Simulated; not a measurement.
## Single-point calculation of C$_{2}$H$_{3}$BO

System: C$_{2}$H$_{3}$BO.
Method: RKS wB97M-V/def2-TZVPP.

The geometry comes from this level: PBE0-D4/def2-TZVP.

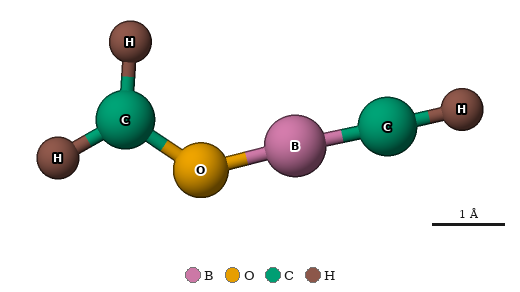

**Figure 1.** The input geometry (ball-and-stick view, seen on its broad side). Bond lengths as drawn: B–C 1.32 Å, B–O 1.36 Å, C–H 1.07 to 1.09 Å and C–O 1.27 Å.

## The input
```yaml
crystal:
  periodic: [false, false, false]
  atoms:
    - {symbol: B, position_ang: [0.587567, -0.650909, 0.092816]}
    - {symbol: O, position_ang: [0.166633, 0.548510, 0.575195]}
    - {symbol: C, position_ang: [-0.776133, 1.318634, 0.220896]}
    - {symbol: C, position_ang: [1.036508, -1.812014, -0.333268]}
    - {symbol: H, position_ang: [-1.416562, 1.048024, -0.613843]}
    - {symbol: H, position_ang: [-0.894659, 2.232897, 0.788286]}
    - {symbol: H, position_ang: [1.387580, -2.754237, -0.692041]}
basis:
  gaussian: {orbitals: def2-TZVPP}
hamiltonian: {xc: {name: wB97M-V}}
```

Launch command:
```bash
dft run in.yaml --threads 2 --pin off --events-out ev --progress --plain --max-ram 4352MiB
```

## Output
```
Functional definition: wB97M-V
  name "wB97M-V"
  cite "Mardirossian & Head-Gordon, J. Chem. Phys. 144, 214110 (2016) doi:10.1063/1.4952647"
  cite "Becke, J. Chem. Phys. 107, 8554 (1997) doi:10.1063/1.475007"
  cite "Vydrov & Van Voorhis, J. Chem. Phys. 133, 244103 (2010) doi:10.1063/1.3521275"
  # Of w^i u^j: cxij and so on, Table III.
  parameter omega = 0.3/bohr
  parameter cx = 0.15
  parameter cx01 = 1.007
  parameter cx10 = 0.259
  parameter css00 = 0.443
  parameter css04 = -1.437
  parameter css10 = -4.535
  parameter css20 = -3.390
  parameter css43 = 4.278
  parameter cos00 = 1.000
  parameter cos10 = 1.358
  parameter cos20 = 2.924
  parameter cos21 = -8.812
  parameter cos60 = -1.390
  parameter cos61 = 9.142
  parameter b = 6.0
  parameter c = 0.01
  gx(w, u) = 1 - cx + cx01*u + cx10*w
  gss(w, u) = css00 + css04*u^4 + css10*w + css20*w^2 + css43*w^4*u^3
  gos(w, u) = cos00 + cos10*w + (cos20 + cos21*u)*w^2 + (cos60 + cos61*u)*w^6
  exchange = spin_sum(e_x_unif_sr(omega)*gx(b97_w, b97_u_x)) + cx*exact_x_sr(omega) + exact_x_lr(omega)
  correlation = spin_sum(e_c_pw_mod_same_spin*gss(b97_w, b97_u_same))
      + integral(e_c_pw_mod_opposite_spin*gos(b97_w_opposite, b97_u_opposite)) + vv10(b, c)
857 factors; their error is unknown
214 factors; integrals over basis functions are off by at most 1.1e-5 eV
mean field evaluation 1: about -4831.0573 eV, gradient 6.1e1 eV
mean field evaluation 2: about -4805.8346 eV, gradient 1.0e2 eV
mean field evaluation 4: about -4841.2750 eV, gradient 4.9e0 eV
mean field evaluation 8: about -4841.3850 eV, gradient 5.2e-1 eV
mean field evaluation 16: about -4841.3916 eV, gradient 1.6e-4 eV
mean field -4841.39156967 eV, -177.9178585721 hartree, gradient 6.5e-5 eV, S^2 0.000000; 0 other end points of the search recorded, 0 dependent functions left out
reference -4841.39161468 eV, -177.9178602266 hartree; 14, 14 occupied and 152, 152 virtual orbitals, 857 factors
Total energy: -4841.39161468 eV, -177.9178602266 hartree
```

## Key numbers

```tsv
quantity	value
outcome	converged
total energy	−4841.3916 eV
SCF solution under orbital rotations	stable
hardware	2 threads of Intel Xeon @ 2.50GHz, 11 GiB of memory available, shared host
wall time	4.8 s (CPU time 9.2 s)
peak memory	0.37 GiB
```
